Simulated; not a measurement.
# The substitutional impurity F_N in GaN (F-43m) at charge +2

Wanted: the geometry of F_N at charge +2 in GaN (F-43m), and the states that it brings. We take a cell of 54 host atoms with 1 N taken out and 1 F put in.

Program: an electronic-structure code. Level of theory: plane-wave PAW DFT, r2SCAN; relaxation and single points of a defect supercell at fixed charge in a uniform background. Results are calculated unless marked as measured.

## (1) The structure

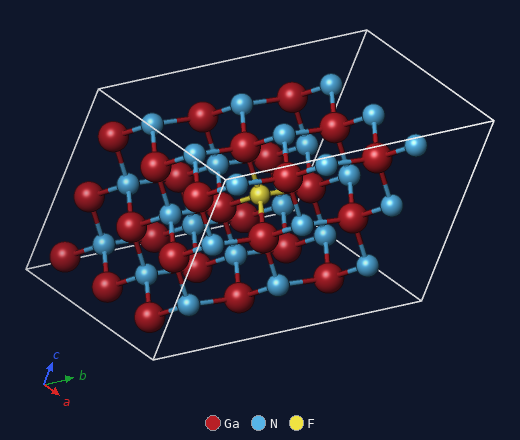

The starting structure, seen slightly off an axis (gallium red, nitrogen blue, fluorine yellow).

The cell holds 54 atoms: 27 Ga, 26 N and 1 F. Its edges and angles: a = 9.542 Å, b = 9.542 Å, c = 9.542 Å, α = 60.0°, β = 60.0°, γ = 60.0°. It derives from GaN (space group F-43m). Nearest the centre at fractional (0.417, 0.417, 0.417): F28 at 0.00 Å, Ga29 at 1.95 Å, Ga45 at 1.95 Å, Ga33 at 1.95 Å, Ga27 at 1.95 Å, N46 at 3.18 Å, N34 at 3.18 Å, N16 at 3.18 Å. The cell carries charge +2.

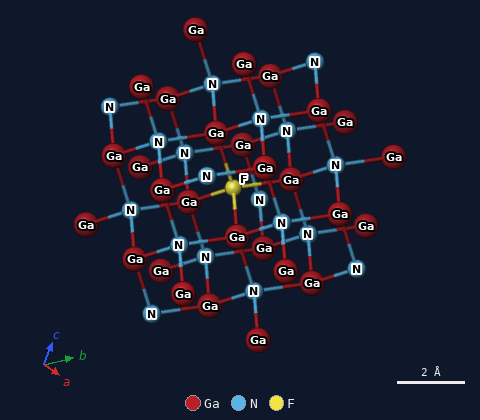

The atoms within 5 Å of the centre.

Structure file:

```xyz
54
Lattice="0.0000 6.7473 6.7473 6.7473 0.0000 6.7473 6.7473 6.7473 0.0000" Properties=species:S:1:pos:R:3 pbc="T T T"
Ga    0.0000    0.0000    0.0000
N     1.1245    1.1245    1.1245
Ga    2.2491    2.2491    0.0000
N     3.3736    3.3736    1.1245
Ga    4.4982    4.4982    0.0000
N     5.6227    5.6227    1.1245
Ga    2.2491    0.0000    2.2491
N     3.3736    1.1245    3.3736
Ga    4.4982    2.2491    2.2491
N     5.6227    3.3736    3.3736
Ga    6.7473    4.4982    2.2491
N     7.8718    5.6227    3.3736
Ga    4.4982    0.0000    4.4982
N     5.6227    1.1245    5.6227
Ga    6.7473    2.2491    4.4982
N     7.8718    3.3736    5.6227
Ga    8.9964    4.4982    4.4982
N    10.1209    5.6227    5.6227
Ga    0.0000    2.2491    2.2491
N     1.1245    3.3736    3.3736
Ga    2.2491    4.4982    2.2491
N     3.3736    5.6227    3.3736
Ga    4.4982    6.7473    2.2491
N     5.6227    7.8718    3.3736
Ga    2.2491    2.2491    4.4982
N     3.3736    3.3736    5.6227
Ga    4.4982    4.4982    4.4982
F     5.6227    5.6227    5.6227
Ga    6.7473    6.7473    4.4982
N     7.8718    7.8718    5.6227
Ga    4.4982    2.2491    6.7473
N     5.6227    3.3736    7.8718
Ga    6.7473    4.4982    6.7473
N     7.8718    5.6227    7.8718
Ga    8.9964    6.7473    6.7473
N    10.1209    7.8718    7.8718
Ga    0.0000    4.4982    4.4982
N     1.1245    5.6227    5.6227
Ga    2.2491    6.7473    4.4982
N     3.3736    7.8718    5.6227
Ga    4.4982    8.9964    4.4982
N     5.6227   10.1209    5.6227
Ga    2.2491    4.4982    6.7473
N     3.3736    5.6227    7.8718
Ga    4.4982    6.7473    6.7473
N     5.6227    7.8718    7.8718
Ga    6.7473    8.9964    6.7473
N     7.8718   10.1209    7.8718
Ga    4.4982    4.4982    8.9964
N     5.6227    5.6227   10.1209
Ga    6.7473    6.7473    8.9964
N     7.8718    7.8718   10.1209
Ga    8.9964    8.9964    8.9964
N    10.1209   10.1209   10.1209
```

Screening for the image-charge correction: ε∞ = 6.00, ε0 = 10.56, computed on the host (DFPT, PBEsol, on the r2SCAN cell), and a cell off the functional's own equilibrium shifts the ionic part.

The cell's shortest repeat is 9.5 Å.

## (2) Geometry, r2SCAN

Each atom starts 0.05 Å or so off its site in a random direction: a symmetric start keeps its symmetry, and would miss off-centre moves and Jahn–Teller distortions. Forces are taken on a 2×2×2 shifted mesh. The cell holds 2 electrons fewer than the neutral one, with a uniform background that keeps it neutral on the whole.

The input, qp2.relax/input.yaml:

```yaml
crystal:
  lattice:
    - [0.0, 2.24909694, 2.24909694]
    - [2.24909694, 0.0, 2.24909694]
    - [2.24909694, 2.24909694, 0.0]
  atoms:
    - { symbol: Ga, position: [0.0, 0.0, 0.0] }
    - { symbol: "N", position: [0.25, 0.25, 0.25] }
  supercell: [3, 3, 3]
  defects: [{ substitution: { at: 27, symbol: F } }]
total_charge: 2
basis:
  ecutwfc: 500
  xc_grid: 2
hamiltonian:
  xc: r2scan
  pseudopotentials: { kind: paw, paw: { folder: soft_1 } }
kpoints:
  mp_grid: { grid: [2, 2, 2], shift: [0.5, 0.5, 0.5] }
scf:
  occupations: { method: fixed }
  max_iter: 60
output:
  forces: true
  charged_corrections: { epsilon: 6.0, static_epsilon: 10.56 }
relax:
  f_tol: 0.02
  max_steps: 80
  random_displacement: { amplitude: 0.05, seed: 7479 }
checkpoint:
  write: "../qp2.relax.run"
  compress: false
  write_wavefunctions: true
  write_every: 100000
```

Started as:

```console
$ dft run input.yaml --threads 4 --pin off --max-ram 15073MiB --backend cpu --events-out ev --progress --plain --runs-dir out
```

Numbers of over 12 decimals in the logs are rounded to 6 here.

The log of the run:

```text
[... repeated set-up lines and file paths are left out, and long positions are rounded to six places ...]
Engine: dft, x86_64-unknown-linux-gnu
Pseudopotentials: kind: paw
Pseudopotential: Ga, paw, valence charge 13, recommended cutoff 500 eV (meta_gga), soft_1/Ga.paw
Pseudopotential: N, paw, valence charge 5, recommended cutoff 500 eV (meta_gga), soft_1/N.paw
Pseudopotential: F, paw, valence charge 7, recommended cutoff 500 eV (meta_gga), soft_1/F.paw
Functional definition: r2SCAN
  parameter k0 = 0.174
  parameter k1 = 0.065
  parameter a1 = 4.9479
  exchange = r2scan_x(k0 = k0, k1 = k1, a1 = a1)
  correlation = r2scan_c
Crystal: 54 atoms, lattice volume = 614.353 Å³
Basis set: ecut = 500 eV, 15593 PW (Γ), exchange–correlation on 144×144×144 points (8 copies of the dense FFT grid, shifted against one another)
Bands: 297, of which v1, the nominal top of the filled ones, is band 243 counted from 1 (242 counted from 0)
Symmetry: 1 space group operations
k-points: 4 of 8 (time reversal used)
Non-local potential: Ga, projectors of the file, l = 0: 2, l = 1: 2, l = 2: 3, l = 3: 1
Non-local potential: N, projectors of the file, l = 0: 2, l = 1: 2, l = 2: 1
Non-local potential: F, projectors of the file, l = 0: 2, l = 1: 2, l = 2: 1
PAW form: soft (Blöchl's): semilocal exchange-correlation on the pseudo side does not see the compensation charge
PAW frozen core: Ga, regenerated for the run's functional (the file was generated under x = pbe(κ = 0.804, μ = 0.219515), c = pbe(β = 0.066725))
PAW frozen core: N, regenerated for the run's functional (the file was generated under x = pbe(κ = 0.804, μ = 0.219515), c = pbe(β = 0.066725))
PAW frozen core: F, regenerated for the run's functional (the file was generated under x = pbe(κ = 0.804, μ = 0.219515), c = pbe(β = 0.066725))
PAW one-centre angular grid: Ga, 590 points (default); XC on 160 Gauss nodes
PAW one-centre angular grid: N, 302 points (default); XC on 160 Gauss nodes
PAW one-centre angular grid: F, 302 points (default); XC on 160 Gauss nodes
Initial density: superposition of atomic densities (chi_scale 0.1, normalization cell, long waves kept (reshape's long-wave potential 0.50 eV rms))
Initial wavefunctions: pseudopotential atomic-orbital guess
Functional: x = r2scan, c = r2scan; τ floored in thin density (d = 2e-4 eV/Å³)
SCF iter   1: F=—  HF=-113242.515568 eV  |F-HF|=—  |Δ(HF+E_count)|=         —  Δρ=1.62e-1  dr2=1.66e2  dr2_τ=9.39e0  ethr=3.10e-3  ⟨swp⟩=4.0  Hψ=3125  notcnv=0  defer=205
preconditioner: auto → Resta (q_TF=auto, 2.624 Å⁻¹)  ε∞=4.3  [insulator: Δε(μ)=0.854 eV  Ē_g=18.251 eV  n_scr=168 (ndim 8)  ℏωp=33.0 eV  f_vac=0.000  ε∞_Penn≈4.3]
SCF iter   2: F=—  HF=-113207.480127 eV  |F-HF|=—  |Δ(HF+E_count)|=    3.50e1  Δρ=7.28e-2  dr2=2.09e1  dr2_τ=2.56e0  ethr=3.10e-3  ⟨swp⟩=3.8  Hψ=2637  notcnv=0  defer=205
SCF iter   3: F=—  HF=-113204.742524 eV  |F-HF|=—  |Δ(HF+E_count)|=    2.74e0  Δρ=3.09e-2  dr2=5.36e0  dr2_τ=1.67e-1  ethr=3.10e-3  ⟨swp⟩=3.8  Hψ=2540  notcnv=0  defer=208
SCF iter   4: F=—  HF=-113204.083405 eV  |F-HF|=—  |Δ(HF+E_count)|=   6.59e-1  Δρ=6.74e-3  dr2=3.83e-1  dr2_τ=3.72e-2  ethr=1.10e-3  ⟨swp⟩=3.8  Hψ=2303  notcnv=0  defer=208
SCF iter   5: F=—  HF=-113204.109472 eV  |F-HF|=—  |Δ(HF+E_count)|=   2.61e-2  Δρ=3.65e-3  dr2=5.02e-2  dr2_τ=2.60e-3  ethr=7.88e-5  ⟨swp⟩=4.0  Hψ=1981  notcnv=0  defer=208
SCF iter   6: F=—  HF=-113204.129851 eV  |F-HF|=—  |Δ(HF+E_count)|=   2.04e-2  Δρ=1.31e-3  dr2=7.23e-3  dr2_τ=3.93e-4  ethr=1.03e-5  ⟨swp⟩=3.0  Hψ=2128  notcnv=0  defer=208
SCF iter   7: F=—  HF=-113204.121862 eV  |F-HF|=—  |Δ(HF+E_count)|=   7.99e-3  Δρ=4.27e-4  dr2=7.71e-4  dr2_τ=6.19e-5  ethr=1.49e-6  ⟨swp⟩=3.5  Hψ=2124  notcnv=0  defer=208
SCF iter   8: F=—  HF=-113204.122119 eV  |F-HF|=—  |Δ(HF+E_count)|=   2.57e-4  Δρ=1.30e-4  dr2=8.32e-5  dr2_τ=1.01e-5  ethr=1.59e-7  ⟨swp⟩=2.0  Hψ=1968  notcnv=0  defer=208
SCF iter   9: F=—  HF=-113204.122147 eV  |F-HF|=—  |Δ(HF+E_count)|=   2.76e-5  Δρ=5.45e-5  dr2=1.81e-5  dr2_τ=2.58e-6  ethr=1.71e-8  ⟨swp⟩=2.0  Hψ=1961  notcnv=0  defer=208
SCF iter  10: F=-113204.122144 eV  HF=-113204.122145 eV  |F-HF|=7.80e-7  |Δ(HF+E_count)|=   2.18e-6  Δρ=1.78e-5  dr2=1.81e-6  dr2_τ=2.75e-7  ethr=2.06e-9  ⟨swp⟩=3.8  Hψ=3287  notcnv=0
SCF 1 converged in 10 iterations: F = -113204.122144 eV  dr2 = 1.81e-6
  greatest PAW one-centre occupation: 0.995 electrons in one spin orbital (limit 2), on the Ga atom at site 28 (counted from 0), in its partial waves of l = 2
relax step   1: F+E_penalty+E_count = -113204.12214412 eV  Δ(F+E_penalty+E_count) = +0.000e0 eV  max|allowed force component| = 4.031e0 eV/Å  Δτ_max = 0.0000 Å  (10 SCF iters, dr2 threshold 1.00e-5 eV, accepted)
[... the SCF cycles and remarks between the steps are left out from here to the last step ...]
relax step   2: F+E_penalty+E_count = -113206.68234053 eV  Δ(F+E_penalty+E_count) = -2.560e0 eV  max|allowed force component| = 1.737e0 eV/Å  Δτ_max = 0.1388 Å  (7 SCF iters, dr2 threshold 1.00e-4 eV, accepted)
relax step   3: F+E_penalty+E_count = -113207.41028097 eV  Δ(F+E_penalty+E_count) = -7.279e-1 eV  max|allowed force component| = 5.605e-2 eV/Å  Δτ_max = 0.1447 Å  (6 SCF iters, dr2 threshold 1.00e-4 eV, accepted)
relax step   4: F+E_penalty+E_count = -113207.41033151 eV  Δ(F+E_penalty+E_count) = -5.054e-5 eV  max|allowed force component| = 5.653e-2 eV/Å  Δτ_max = 0.0000 Å  (5 SCF iters, accepted)
relax step   5: F+E_penalty+E_count = -113207.41152513 eV  Δ(F+E_penalty+E_count) = -1.194e-3 eV  max|allowed force component| = 2.805e-2 eV/Å  Δτ_max = 0.0120 Å  (7 SCF iters, accepted)
SCF iter   1: F=—  HF=-113207.411650 eV  |F-HF|=—  |Δ(HF+E_count)|=         —  Δρ=2.64e-4  dr2=1.87e-4  dr2_τ=1.70e-4  ethr=2.83e-7  ⟨swp⟩=4.0  Hψ=2688  notcnv=0  defer=208
SCF iter   2: F=—  HF=-113207.411748 eV  |F-HF|=—  |Δ(HF+E_count)|=   9.85e-5  Δρ=1.32e-4  dr2=3.91e-5  dr2_τ=7.32e-7  ethr=3.85e-8  ⟨swp⟩=2.0  Hψ=2185  notcnv=0  defer=184
SCF iter   3: F=—  HF=-113207.411710 eV  |F-HF|=—  |Δ(HF+E_count)|=   3.83e-5  Δρ=2.26e-5  dr2=4.53e-6  dr2_τ=4.33e-7  ethr=8.04e-9  ⟨swp⟩=2.0  Hψ=1976  notcnv=0  defer=184
SCF iter   4: F=—  HF=-113207.411710 eV  |F-HF|=—  |Δ(HF+E_count)|=   3.42e-8  Δρ=9.69e-6  dr2=7.74e-7  dr2_τ=6.23e-8  ethr=9.31e-10  ⟨swp⟩=2.0  Hψ=1976  notcnv=0  defer=184
SCF iter   5: F=—  HF=-113207.411710 eV  |F-HF|=—  |Δ(HF+E_count)|=   3.78e-8  Δρ=3.89e-6  dr2=1.42e-7  dr2_τ=3.27e-9  ethr=1.59e-10  ⟨swp⟩=2.0  Hψ=1976  notcnv=0  defer=184
SCF iter   6: F=-113207.411710 eV  HF=-113207.411710 eV  |F-HF|=2.37e-8  |Δ(HF+E_count)|=   1.09e-9  Δρ=1.81e-6  dr2=1.80e-8  dr2_τ=1.14e-9  ethr=2.06e-11  ⟨swp⟩=4.0  Hψ=3590  notcnv=0
SCF 6 converged in 6 iterations: F = -113207.411710 eV  dr2 = 1.80e-8
relax step   6: F+E_penalty+E_count = -113207.41170973 eV  Δ(F+E_penalty+E_count) = -1.846e-4 eV  max|allowed force component| = 7.009e-4 eV/Å  Δτ_max = 0.0011 Å  (6 SCF iters, accepted)
NSCF: frozen V_eff on 4 k-points
the band table was solved once a step of the walk had ended and its energy, with any forces and stress, was formed, with the checks that follow a solve (4630 applications of the Hamiltonian). They found nothing against the state; [...]
iter 1 solved again at ethr=3.71e-12 eV; its pass at ethr=3.10e-3 eV (dr2=1.80e-8 eV) is discarded
SCF iter   1: F=—  HF=-113207.411710 eV  |F-HF|=—  |Δ(HF+E_count)|=         —  Δρ=1.81e-6  dr2=1.80e-8  dr2_τ=1.14e-9  ethr=3.71e-12  ⟨swp⟩=2.0  Hψ=4244  notcnv=0
SCF iter   2: F=-113207.411710 eV  HF=-113207.411710 eV  |F-HF|=4.66e-10  |Δ(HF+E_count)|=   7.70e-9  Δρ=7.80e-7  dr2=4.05e-9  dr2_τ=2.58e-10  ethr=3.71e-12  ⟨swp⟩=3.8  Hψ=3180  notcnv=0
SCF 7 converged in 2 iterations: F = -113207.411710 eV  dr2 = 4.05e-9
NSCF: frozen V_eff on 4 k-points
the band table was solved once a step of the walk had ended and its energy, with any forces and stress, was formed, with the checks that follow a solve (3563 applications of the Hamiltonian). They found nothing against the state; [...]
SCF converged after 2 iterations
Free energy (F): -113207.411710 eV
Harris-Foulkes:  -113207.411710 eV  (|F-HF|=4.66e-10)
Internal energy: -113207.411710 eV  (E = F + TS)
E sigma→0 (E₀):  -113207.411710 eV
Fermi energy:    9.328036 eV
--- Per-component energies (eV) ---
  E_band       = -461.558291
  E_kinetic    = 6538.385410
  E_local      = -38580.984026  (includes V_loc(G=0)·N_el)
  E_nonlocal   = -1385.211771
  E_hartree    = 24396.849631
  E_xc         = -3126.780956
  E_vxc        = -3782.314495  (∫ρ·V_xc dr)
  E_paw        = -57889.926274  (= ΣΔE_a)
  E_vpaw       = -12252.943250  (= ΣTr[D̂ρ^β])
  E_aug_tail   = 0.000718  (compensation charges beyond the density's cutoff)
  E_vtau       = 207.810076  (kinetic-family band-sum trace: ∫τ·v_τ [+ j·A + Jᵃ·Aᵃ] dr)
  E_ewald      = -43141.311601
  E_core_change = -18.432841  (= ΣΔE_core)
  E_smearing   = -0.000000  (= −TS)
  E_closure    = 0.000000  (closes the sum)
  E_deformation_potential = 36.110512  (in the stress; not in F)
  Σ components = -113207.411710   (vs F -113207.411710, Δ=0.00e0)
--- Forces (eV/Å), atoms counted from 1 ---
  atom   1  Ga     0.00000528    -0.00002740    -0.00008407
  atom   2  N      0.00008787    -0.00011870     0.00006556
  [... 9 atoms left out ...]
  atom  12  N      0.00007065    -0.00005691    -0.00013396
  [... 3 atoms left out ...]
  atom  16  N     -0.00007403    -0.00027497    -0.00015140
  [... 10 atoms left out ...]
  atom  27  Ga    -0.00008678     0.00019665    -0.00004916
  atom  28  F     -0.00042529     0.00005229    -0.00008955
  atom  29  Ga     0.00000625     0.00014488    -0.00023687
  atom  30  N      0.00049396     0.00043996     0.00032375
  [... 2 atoms left out ...]
  atom  33  Ga     0.00014698     0.00003050    -0.00005819
  atom  34  N      0.00072882     0.00020916     0.00051208
  [... 10 atoms left out ...]
  atom  45  Ga    -0.00009323     0.00031126    -0.00010681
  atom  46  N      0.00013047     0.00065028     0.00055202
  [... 8 atoms left out ...]
  max |Σ_I F_I| component: 4.11e-3 eV/Å
--- Charged-cell corrections in eV (Makov–Payne, q = +2.000 e, ε = 10.560) ---
  F (periodic)     = -113207.411710  (uncorrected; the corrections below are reported, never added to it)
  E_corr1          = +0.926584  (monopole, q²α_M/2εL)
  F Makov-Payne    = -113206.485126  (F + E_corr1; no measured alignment; for a localised charge, not one spread in a band: unchecked)
  no potential alignment in this run, which stands beside a crystal: run the host's input off dft write-host-input, and read the two finished runs by dft place-levels (neither reads a slab, a wire or a sheet, whose cell leaves a vacuum)
--- Band table (eV) ---
  k-point 0: bands = ["-16.9723", "-7.3036", "-6.8883", "-6.7597", [... 289 left out ...] "18.6612", "18.8457", "18.9891", "19.8910"]
  k-point 1: bands = ["-16.9723", "-7.1357", "-6.9950", "-6.8709", [... 289 left out ...] "18.5417", "18.5558", "19.1456", "19.3623"]
  [... further k-points left out ...]
--- Relaxed structure (6 steps of the walk, 6 accepted, 0 SCFs on fresh bases) ---
  F+E_penalty+E_count = -113207.41170973 eV   max|allowed force component| = 7.009e-4 eV/Å
  atoms:
    - { symbol: Ga, position: [-0.000542, -0.000166, -0.000773] }
    - { symbol: N, position: [0.083086, 0.083462, 0.082859] }
    [... 9 atoms left out ...]
    - { symbol: N, position: [0.082526, 0.417820, 0.748208] }
    [... 3 atoms left out ...]
    - { symbol: N, position: [0.082525, 0.748817, 0.417216] }
    [... 10 atoms left out ...]
    - { symbol: Ga, position: [0.322732, 0.323116, 0.322506] }
    - { symbol: F, position: [0.416421, 0.416825, 0.416206] }
    - { symbol: Ga, position: [0.322726, 0.323105, 0.697443] }
    - { symbol: N, position: [0.417450, 0.417828, 0.748212] }
    [... 2 atoms left out ...]
    - { symbol: Ga, position: [0.322725, 0.698057, 0.322493] }
    - { symbol: N, position: [0.417451, 0.748819, 0.417220] }
    [... 10 atoms left out ...]
    - { symbol: Ga, position: [0.697674, 0.323107, 0.322492] }
    - { symbol: N, position: [0.748437, 0.417830, 0.417221] }
    [... 8 atoms left out ...]
```

Elapsed: 6.2 min, on 4 threads of Intel Xeon Platinum 8375C at 2.90GHz (Ice Lake), shared host; peak memory 5.3 GiB; 23 min of CPU time.

Step by step:

```
step  energy less that of the first step (eV)  largest force component (eV/Å)
   1                                   0.0000                          4.0306
   2                                  -2.5602                          1.7369
   3                                  -3.2881                          0.0560
   4                                  -3.2882                          0.0565
   5                                  -3.2894                          0.0281
   6                                  -3.2896                          0.0007
```

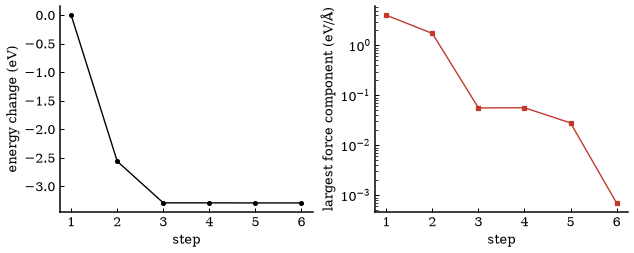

Energy and largest force along the relaxation.

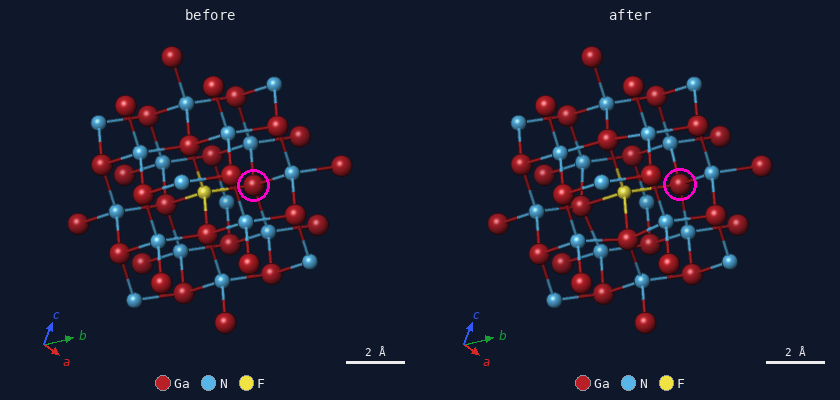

Before and after: the atoms that start within 5 Å of the centre. Ga33, which moves most, is ringed if it is among them.

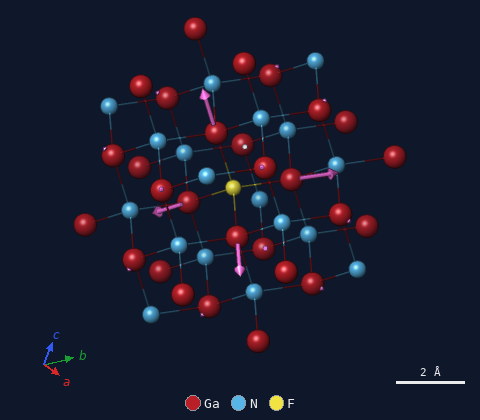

Displacements in the relaxation from the typed sites near the centre, exaggerated, the mean shift taken out; the longest in the cell stands for 0.24 Å.

The atoms that moved most (Å, from the sites as typed, ahead of the random displacement, the mean shift of all atoms taken out):

```
atom      dx      dy      dz  length
Ga33   0.140  -0.140   0.140   0.243
Ga45  -0.140   0.140   0.140   0.243
Ga29   0.140   0.140  -0.140   0.243
Ga27  -0.140  -0.140  -0.140   0.243
Ga49   0.002   0.002   0.021   0.021
Ga41   0.002   0.021   0.002   0.021
Ga11  -0.002   0.002  -0.021   0.021
Ga43  -0.021   0.002  -0.002   0.021
```

The largest force component ends at 0.0007 eV/Å, within the tolerance of 0.02 eV/Å. The energy fell by 3.29 eV, counted from the randomly displaced start.

Neighbours of F28 at the end:

```
atom  distance (Å)
Ga27         2.190
Ga33         2.191
Ga29         2.191
Ga45         2.191
 N10         3.177
 N26         3.177
 N22         3.177
 N16         3.177
 N12         3.177
 N32         3.177
 N24         3.177
 N44         3.177
 N40         3.177
 N34         3.178
 N30         3.178
 N46         3.178
```

[end of part 1 of 2]

[Logs are printed without paths, hosts, clocks, repeated set-up lines and the standing remarks that a program may print on its own settings, such as how far it seeks lower states.]

[Hosts, paths, dates, database ids (printed as entryN), source tags and the programs' standing remarks are cut or masked in the printed files.]

[A defect's name tells the site on which it was built; relaxed atoms can leave that site.]

[For some hosts the program warned that the k-mesh of the response run may be too coarse for force constants and the static dielectric constant; such warnings are not shown here.]
